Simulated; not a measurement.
# Gd₂Ga₈Co: crystal structure

Gd₂Ga₈Co, tetragonal, space group P4/mmm (No. 123), with a = 4.185 Å and c = 10.996 Å. This is the relaxed structure, by PBEsol.

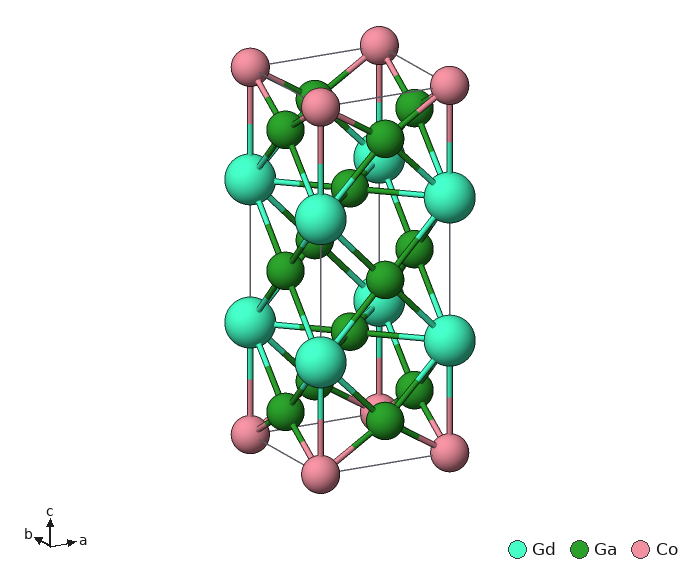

Each Gd has twelve Ga neighbours, 2.95–3.00 Å away, at the corners of a cuboctahedron. Of the 8 Ga atoms in the cell, 4 have two Gd, two Co and one Ga neighbours, three at 2.45–2.55 Å and two at 2.95 Å. The other 4 have four Gd neighbours, 2.96–3.00 Å away, in a flat square. Each Co has eight Ga and two Gd neighbours, eight at 2.45 Å and two at 3.35 Å.

The conventional cell holds 1 formula unit in 192.6 Å³, which makes a density of 8.03 g/cm³.

Measured cost: 10 min on 4 threads of Arm Neoverse V1, shared host (cell relaxation, PBEsol, spin-polarised, Gd2Ga8Co, 11 atoms, k-mesh 8×8×4, cutoff 420 eV).
